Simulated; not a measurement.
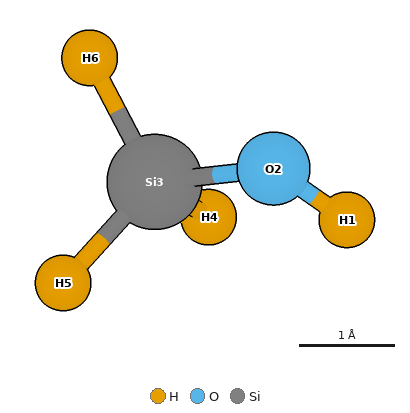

Figure 1. The input geometry (ball-and-stick view, seen at a tilt; atoms are numbered from 1 in the order of the input). Bond lengths as drawn: H–O 0.96 Å, H–Si 1.48 to 1.49 Å and O–Si 1.66 Å.

Run report: SiH₄O, geometry relaxation

- system: SiH₄O
- method: RKS PBE0-D4/def2-TZVP

Figures and captions count atoms from 1; the log counts them from 0 in places.

The input:
```yaml
crystal:
  periodic: [false, false, false]
  atoms:
    - {symbol: H, position_ang: [1.802504, 1.369493, 0.009219]}
    - {symbol: O, position_ang: [0.895370, 1.116625, -0.163501]}
    - {symbol: Si, position_ang: [0.529710, 0.715154, -1.728349]}
    - {symbol: H, position_ang: [1.448959, 1.469212, -2.630611]}
    - {symbol: H, position_ang: [0.724936, -0.731378, -2.003712]}
    - {symbol: H, position_ang: [-0.865333, 1.114135, -2.009963]}
basis:
  gaussian: {orbitals: def2-TZVP}
hamiltonian: {xc: pbe0, dispersion: d4}
relax: {f_tol: 0.005, max_steps: 200}
```

Run as:
```bash
dft run in.yaml --threads 4 --pin off --events-out ev --progress --plain --max-ram 9574MiB
```

The program's output:
```
Functional definition: PBE0
  name "PBE0"
  cite "Adamo & Barone, J. Chem. Phys. 110, 6158 (1999) doi:10.1063/1.478522"
  cite "Perdew, Burke & Ernzerhof, Phys. Rev. Lett. 77, 3865 (1996) doi:10.1103/PhysRevLett.77.3865"
  parent pbe
  parameter a = 0.25
  parameter kappa = 0.804
  parameter beta = 0.06672455060314922
  exchange = (1 - a)*pbe_x(kappa = kappa, mu = beta*pi^2/3) + a*exact_x
  correlation = pbe_c(beta = beta)
595 factors; their error is unknown
mean field evaluation 1: about -9982.2171 eV, gradient 5.0e1 eV
mean field evaluation 2: about -9974.5769 eV, gradient 8.2e1 eV
mean field evaluation 4: about -9986.1722 eV, gradient 1.1e0 eV
mean field evaluation 8: about -9986.2128 eV, gradient 1.8e-1 eV
mean field -9986.21283546 eV, -366.9865528050 hartree, gradient 4.5e-5 eV, S^2 0.000000; 0 other end points of the search recorded, 0 dependent functions left out
the calculation of the forces begins
reference -9986.21286112 eV, -366.9865537478 hartree; 13, 13 occupied and 79, 79 virtual orbitals, 595 factors
relax step   1: F+E_penalty+E_count = -9986.26583356 eV  Δ(F+E_penalty+E_count) = +0.000e0 eV  max|allowed force component| = 4.189e-1 eV/Å  Δτ_max = 0.0000 Å  (23 SCF iters, accepted)
these checks for a lower state are left out or cut short: starts, cluster_reference, orbital_swaps, neighbouring_geometries, increment
595 factors; their error is unknown
mean field evaluation 16: about -9986.1766 eV, gradient 1.8e0 eV
mean field -9986.22203001 eV, -366.9868906984 hartree, gradient 9.6e-6 eV, S^2 0.000000; 0 other end points of the search recorded, 0 dependent functions left out
the calculation of the forces begins
reference -9986.22205566 eV, -366.9868916411 hartree; 13, 13 occupied and 79, 79 virtual orbitals, 595 factors
relax step   2: F+E_penalty+E_count = -9986.27501817 eV  Δ(F+E_penalty+E_count) = -9.185e-3 eV  max|allowed force component| = 1.605e-1 eV/Å  Δτ_max = 0.0337 Å  (27 SCF iters, accepted)
these checks for a lower state are left out or cut short: starts, cluster_reference, orbital_swaps, neighbouring_geometries, increment
595 factors; their error is unknown
mean field -9986.22373742 eV, -366.9869534448 hartree, gradient 9.5e-6 eV, S^2 0.000000; 0 other end points of the search recorded, 0 dependent functions left out
the calculation of the forces begins
reference -9986.22376308 eV, -366.9869543875 hartree; 13, 13 occupied and 79, 79 virtual orbitals, 595 factors
relax step   3: F+E_penalty+E_count = -9986.27673274 eV  Δ(F+E_penalty+E_count) = -1.715e-3 eV  max|allowed force component| = 1.151e-1 eV/Å  Δτ_max = 0.0122 Å  (28 SCF iters, accepted)
these checks for a lower state are left out or cut short: starts, cluster_reference, orbital_swaps, neighbouring_geometries, increment
595 factors; their error is unknown
mean field evaluation 32: about -9986.1926 eV, gradient 8.1e-4 eV
mean field -9986.22987777 eV, -366.9871790983 hartree, gradient 8.5e-6 eV, S^2 0.000000; 0 other end points of the search recorded, 0 dependent functions left out
the calculation of the forces begins
reference -9986.22990352 eV, -366.9871800446 hartree; 13, 13 occupied and 79, 79 virtual orbitals, 595 factors
relax step   4: F+E_penalty+E_count = -9986.28287076 eV  Δ(F+E_penalty+E_count) = -6.138e-3 eV  max|allowed force component| = 3.975e-1 eV/Å  Δτ_max = 0.1494 Å  (32 SCF iters, accepted)
these checks for a lower state are left out or cut short: starts, cluster_reference, orbital_swaps, neighbouring_geometries, increment
595 factors; their error is unknown
mean field -9986.18733781 eV, -366.9856157837 hartree, gradient 6.9e-6 eV, S^2 0.000000; 0 other end points of the search recorded, 0 dependent functions left out
the calculation of the forces begins
reference -9986.18736392 eV, -366.9856167433 hartree; 13, 13 occupied and 79, 79 virtual orbitals, 595 factors
relax step   5: F+E_penalty+E_count = -9986.24037213 eV  Δ(F+E_penalty+E_count) = +4.250e-2 eV  max|allowed force component| = 1.815e0 eV/Å  Δτ_max = 0.0713 Å  (26 SCF iters, rejected (line search))
these checks for a lower state are left out or cut short: starts, cluster_reference, orbital_swaps, neighbouring_geometries, increment
595 factors; their error is unknown
mean field -9986.23283407 eV, -366.9872877403 hartree, gradient 8.3e-6 eV, S^2 0.000000; 0 other end points of the search recorded, 0 dependent functions left out
the calculation of the forces begins
reference -9986.23285991 eV, -366.9872886900 hartree; 13, 13 occupied and 79, 79 virtual orbitals, 595 factors
relax step   6: F+E_penalty+E_count = -9986.28583301 eV  Δ(F+E_penalty+E_count) = -2.962e-3 eV  max|allowed force component| = 3.389e-2 eV/Å  Δτ_max = 0.0356 Å  (26 SCF iters, accepted)
these checks for a lower state are left out or cut short: starts, cluster_reference, orbital_swaps, neighbouring_geometries, increment
595 factors; their error is unknown
mean field -9986.23313439 eV, -366.9872987769 hartree, gradient 8.5e-6 eV, S^2 0.000000; 0 other end points of the search recorded, 0 dependent functions left out
the calculation of the forces begins
reference -9986.23316026 eV, -366.9872997275 hartree; 13, 13 occupied and 79, 79 virtual orbitals, 595 factors
relax step   7: F+E_penalty+E_count = -9986.28613134 eV  Δ(F+E_penalty+E_count) = -2.983e-4 eV  max|allowed force component| = 4.589e-2 eV/Å  Δτ_max = 0.0187 Å  (27 SCF iters, accepted)
these checks for a lower state are left out or cut short: starts, cluster_reference, orbital_swaps, neighbouring_geometries, increment
595 factors; their error is unknown
mean field evaluation 64: about -9986.2333 eV, gradient 8.4e-6 eV
mean field -9986.23328145 eV, -366.9873041812 hartree, gradient 8.4e-6 eV, S^2 0.000000; 0 other end points of the search recorded, 0 dependent functions left out
the calculation of the forces begins
reference -9986.23330734 eV, -366.9873051328 hartree; 13, 13 occupied and 79, 79 virtual orbitals, 595 factors
relax step   8: F+E_penalty+E_count = -9986.28628047 eV  Δ(F+E_penalty+E_count) = -1.491e-4 eV  max|allowed force component| = 1.261e-3 eV/Å  Δτ_max = 0.0130 Å  (27 SCF iters, accepted)
these checks for a lower state are left out or cut short: starts, cluster_reference, orbital_swaps, neighbouring_geometries, increment
595 factors; their error is unknown
mean field -9986.23328615 eV, -366.9873043541 hartree, gradient 8.4e-6 eV, S^2 0.000000; 0 other end points of the search recorded, 0 dependent functions left out
the calculation of the forces begins
reference -9986.23331206 eV, -366.9873053062 hartree; 13, 13 occupied and 79, 79 virtual orbitals, 595 factors
relax step   9: F+E_penalty+E_count = -9986.28628479 eV  Δ(F+E_penalty+E_count) = -4.317e-6 eV  max|allowed force component| = 1.207e-2 eV/Å  Δτ_max = 0.0053 Å  (27 SCF iters, accepted)
these checks for a lower state are left out or cut short: starts, cluster_reference, orbital_swaps, neighbouring_geometries, increment
595 factors; their error is unknown
mean field -9986.23328862 eV, -366.9873044449 hartree, gradient 4.9e-6 eV, S^2 0.000000; 0 other end points of the search recorded, 0 dependent functions left out
the calculation of the forces begins
reference -9986.23331453 eV, -366.9873053969 hartree; 13, 13 occupied and 79, 79 virtual orbitals, 595 factors
relax step  10: F+E_penalty+E_count = -9986.28628747 eV  Δ(F+E_penalty+E_count) = -2.675e-6 eV  max|allowed force component| = 1.762e-4 eV/Å  Δτ_max = 0.0006 Å  (18 SCF iters, accepted)
```

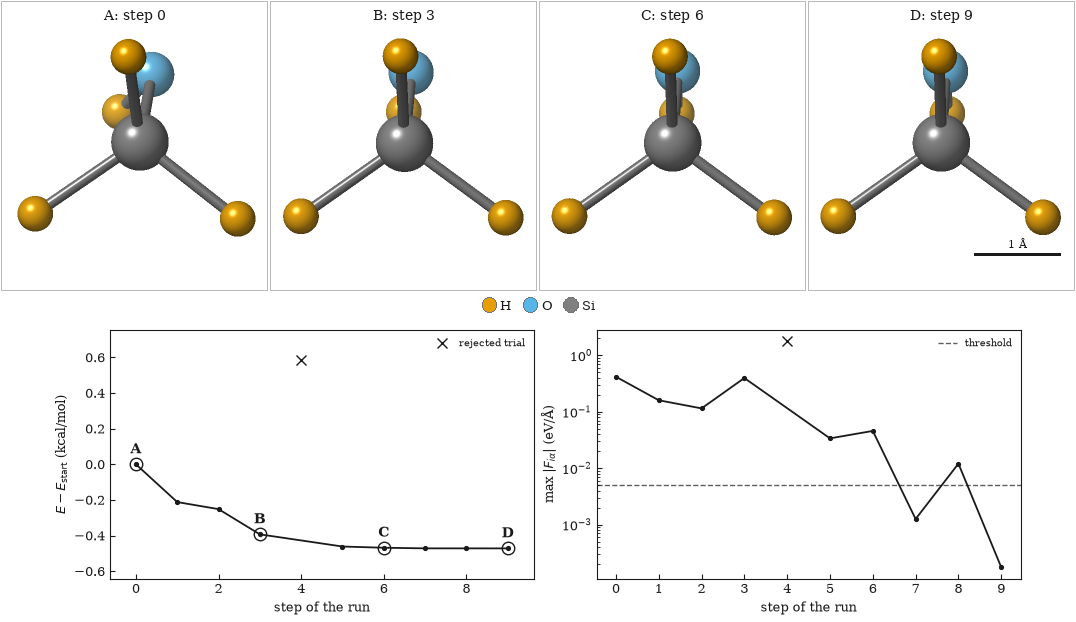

Figure 2. Frames of the relaxation (ball-and-stick view, seen at an oblique angle) above the curves, on which the letters mark them (the first geometry is step 0 here and step 1 in the log).

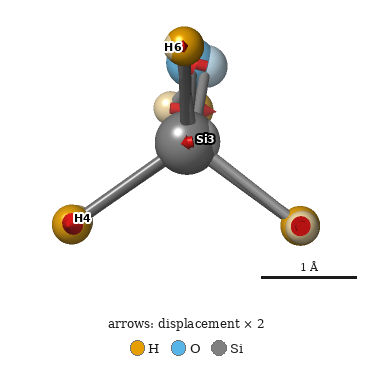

Figure 3. Start (faint) and end (solid) with the displacements as red arrows, magnified 2 times (ball-and-stick view, seen at an oblique angle). The two geometries are laid on each other by the best rigid fit. Over 9 geometry steps the energy falls by 0.47 kcal/mol. The largest force component goes from 0.42 to 0.00018 eV/Å. The line search rejected the trial step at point 4 (counted from 0) and went back. The atom that moves furthest after the best rigid fit is H1 (0.25 Å). By element the largest moves are H 0.25 Å, O 0.16 Å, Si 0.07 Å. Among the contacts that change: O2–Si3 1.656 → 1.648 Å. Among the angles that change: O2–Si3–H4 108.2° → 111.7°, O2–Si3–H6 108.8° → 105.9°. (Atoms are counted from 1 in the order of the input.)

```
595 factors; their error is unknown
mean field -9986.23328862 eV, -366.9873044449 hartree, gradient 5.0e-6 eV, S^2 0.000000; 1 other end points of the search recorded, 0 dependent functions left out
the calculation of the forces begins
reference -9986.23331453 eV, -366.9873053969 hartree; 13, 13 occupied and 79, 79 virtual orbitals, 595 factors
Total energy: -9986.28631337 eV, -366.9892530684 hartree
Atom 0 at     1.776352     1.147769     0.109744 Å, force    -0.000176    -0.000002    -0.000103 eV/Å
Atom 1 at     0.885672     1.269792    -0.219948 Å, force     0.000099    -0.000018    -0.000047 eV/Å
Atom 2 at     0.557308     0.768874    -1.755076 Å, force     0.000083     0.000087    -0.000009 eV/Å
Atom 3 at     1.398422     1.479981    -2.757010 Å, force     0.000064    -0.000080     0.000076 eV/Å
Atom 4 at     0.789903    -0.692772    -1.917860 Å, force     0.000032     0.000027    -0.000017 eV/Å
Atom 5 at    -0.871510     1.079596    -1.986766 Å, force    -0.000101    -0.000013     0.000100 eV/Å
Dipole moment:     0.271601    -0.077198    -0.002994 e Å
```

Trajectory as extended XYZ (Å, eV, eV/Å), 10 frames, from step=1 to step=10:
```
6
Properties=species:S:1:pos:R:3:forces:R:3 step=1 energy=-9986.26583
H     1.8025    1.3695    0.0092   -0.0088  -0.0253   0.0082
O     0.8954    1.1166   -0.1635   -0.1821  -0.1095  -0.1656
Si    0.5297    0.7152   -1.7283    0.4189   0.2696   0.0673
H     1.4490    1.4692   -2.6306   -0.0649  -0.0398  -0.0497
H     0.7249   -0.7314   -2.0037   -0.0783  -0.0453   0.0597
H    -0.8653    1.1141   -2.0100   -0.0848  -0.0497   0.0802
6
Properties=species:S:1:pos:R:3:forces:R:3 step=2 energy=-9986.27502
H     1.7938    1.3561    0.0266   -0.0159  -0.0265   0.0455
O     0.8869    1.1172   -0.1680    0.0087   0.0094  -0.1605
Si    0.5525    0.7312   -1.7407   -0.0066   0.0092   0.1182
H     1.4550    1.4801   -2.6619   -0.0341  -0.0331   0.0066
H     0.7087   -0.7266   -1.9899    0.0542   0.0025  -0.0112
H    -0.8608    1.0951   -1.9929   -0.0064   0.0384   0.0013
6
Properties=species:S:1:pos:R:3:forces:R:3 step=3 energy=-9986.27673
H     1.7941    1.3445    0.0304   -0.0222  -0.0287   0.0426
O     0.8836    1.1250   -0.1707    0.0241   0.0200  -0.1151
Si    0.5511    0.7321   -1.7404   -0.0156   0.0065   0.0784
H     1.4492    1.4763   -2.6670   -0.0124  -0.0083  -0.0051
H     0.7200   -0.7251   -1.9871    0.0224   0.0043  -0.0048
H    -0.8619    1.1004   -1.9921    0.0037   0.0063   0.0040
6
Properties=species:S:1:pos:R:3:forces:R:3 step=4 energy=-9986.28287
H     1.7840    1.2150    0.1042    0.3354  -0.0400   0.0529
O     0.8873    1.2240   -0.2113   -0.3975   0.0302  -0.0912
Si    0.5548    0.7554   -1.7551    0.0676   0.0088   0.0463
H     1.4139    1.4782   -2.7344   -0.0225  -0.0107  -0.0063
H     0.7672   -0.7064   -1.9471   -0.0035   0.0175  -0.0023
H    -0.8711    1.0871   -1.9831    0.0205  -0.0058   0.0006
6
Properties=species:S:1:pos:R:3:forces:R:3 step=5 energy=-9986.24037 accepted=F
H     1.7947    1.1546    0.1405   -1.8113   0.1916  -0.8079
O     0.8725    1.2692   -0.2280    1.8148  -0.1556   0.9107
Si    0.5561    0.7658   -1.7601   -0.0299  -0.0612  -0.0906
H     1.3916    1.4735   -2.7668    0.0237   0.0267  -0.0112
H     0.7958   -0.6967   -1.9304   -0.0314   0.0422   0.0194
H    -0.8746    1.0869   -1.9822    0.0342  -0.0437  -0.0202
6
Properties=species:S:1:pos:R:3:forces:R:3 step=6 energy=-9986.28583
H     1.7820    1.1796    0.1078    0.0022  -0.0177  -0.0263
O     0.8836    1.2484   -0.2154   -0.0147   0.0193   0.0339
Si    0.5567    0.7622   -1.7545    0.0080   0.0003  -0.0043
H     1.4043    1.4788   -2.7467    0.0020   0.0029  -0.0050
H     0.7799   -0.6988   -1.9336    0.0015  -0.0005   0.0041
H    -0.8703    1.0831   -1.9844    0.0009  -0.0044  -0.0024
6
Properties=species:S:1:pos:R:3:forces:R:3 step=7 energy=-9986.28613
H     1.7802    1.1628    0.0999    0.0459  -0.0030   0.0335
O     0.8815    1.2584   -0.2140   -0.0306  -0.0003  -0.0352
Si    0.5569    0.7660   -1.7531   -0.0209   0.0040   0.0013
H     1.4027    1.4805   -2.7485    0.0031   0.0038   0.0003
H     0.7856   -0.6950   -1.9248    0.0036  -0.0037   0.0029
H    -0.8708    1.0806   -1.9864   -0.0011  -0.0008  -0.0028
6
Properties=species:S:1:pos:R:3:forces:R:3 step=8 energy=-9986.28628
H     1.7777    1.1526    0.1076   -0.0008  -0.0009   0.0007
O     0.8847    1.2664   -0.2186    0.0008   0.0007  -0.0001
Si    0.5570    0.7679   -1.7547    0.0013   0.0000  -0.0001
H     1.3999    1.4800   -2.7545   -0.0009  -0.0003  -0.0005
H     0.7883   -0.6937   -1.9198    0.0000   0.0006   0.0002
H    -0.8715    1.0800   -1.9869   -0.0004  -0.0002  -0.0002
6
Properties=species:S:1:pos:R:3:forces:R:3 step=9 energy=-9986.28629
H     1.7764    1.1481    0.1101   -0.0114   0.0013  -0.0048
O     0.8856    1.2698   -0.2199    0.0121  -0.0024   0.0038
Si    0.5575    0.7688   -1.7551   -0.0008   0.0008  -0.0015
H     1.3985    1.4801   -2.7572   -0.0005  -0.0015   0.0019
H     0.7895   -0.6930   -1.9182    0.0015   0.0012   0.0010
H    -0.8713    1.0795   -1.9866   -0.0009   0.0006  -0.0004
6
Properties=species:S:1:pos:R:3:forces:R:3 step=10 energy=-9986.28629
H     1.7764    1.1478    0.1097   -0.0002   0.0000  -0.0001
O     0.8857    1.2698   -0.2199    0.0001   0.0000   0.0000
Si    0.5573    0.7689   -1.7551    0.0001   0.0001   0.0000
H     1.3984    1.4800   -2.7570    0.0001  -0.0001   0.0001
H     0.7899   -0.6928   -1.9179    0.0000   0.0000   0.0000
H    -0.8715    1.0796   -1.9868   -0.0001   0.0000   0.0001
```

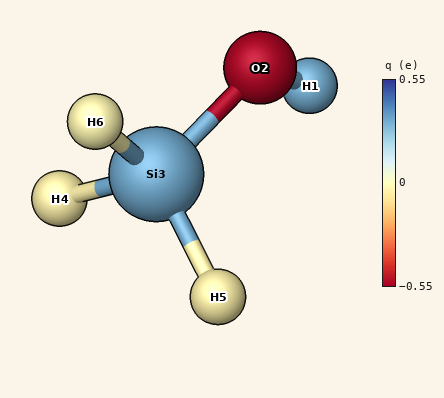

Figure 4. Mulliken charges, as the colour of each atom (ball-and-stick view, seen at a tilt; atoms are numbered from 1 in the order of the input; Mulliken charges depend strongly on the basis). By element: H −0.05 to +0.32, O −0.53 and Si +0.33 e.

Summary:

| quantity | value |
| --- | --- |
| outcome | converged |
| total energy | −9986.2863 eV |
| mean-field energy | −9986.2333 eV |
| dispersion energy | −0.0530 eV |
| SCF solution under orbital rotations | stable |
| largest force (length of the vector) at the end | under 0.001 eV/Å |
| dipole moment | 1.36 D |
| hardware | 4 threads of Arm Neoverse V1, 23 GiB of memory available, shared host |
| wall time | 6 s (CPU time 20 s) |
| peak memory | 0.51 GiB |
